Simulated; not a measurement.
# Which axis? Three views of BAsO₄

BAsO₄ (space group I4̄, No. 82), with a = 4.575 Å and c = 6.865 Å. The picture shows the structure after relaxing cell and atoms with PBE.

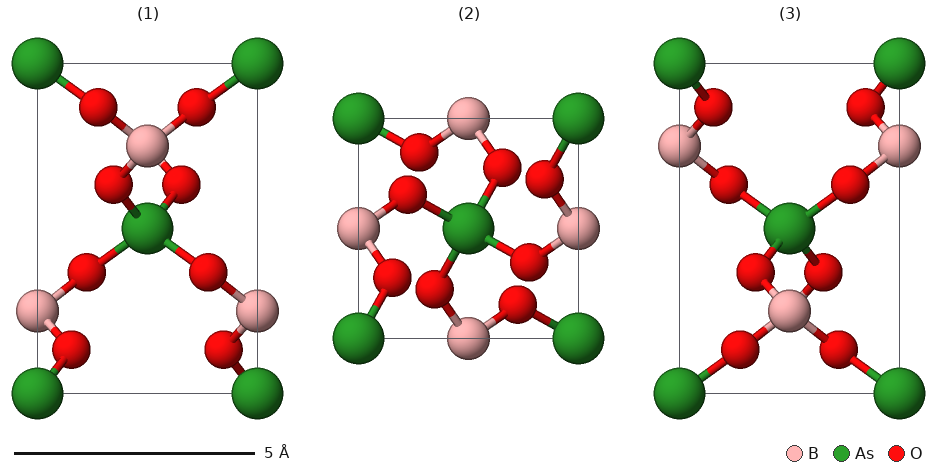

## Exercises

1. Which panel looks down c?

## Answers

1. Panel (2). Down c the outline of a tetragonal cell is a square, 4.58 Å on a side. The other two show rectangles of 4.58 by 6.86 Å.

The run says nothing on whether this crystal structure is the stable one.

Measured cost: 1.7 min on 1 thread of Arm Neoverse V2, shared host (cell relaxation, PBE, BAsO4, 6 atoms, k-mesh 8×8×8, cutoff 420 eV).
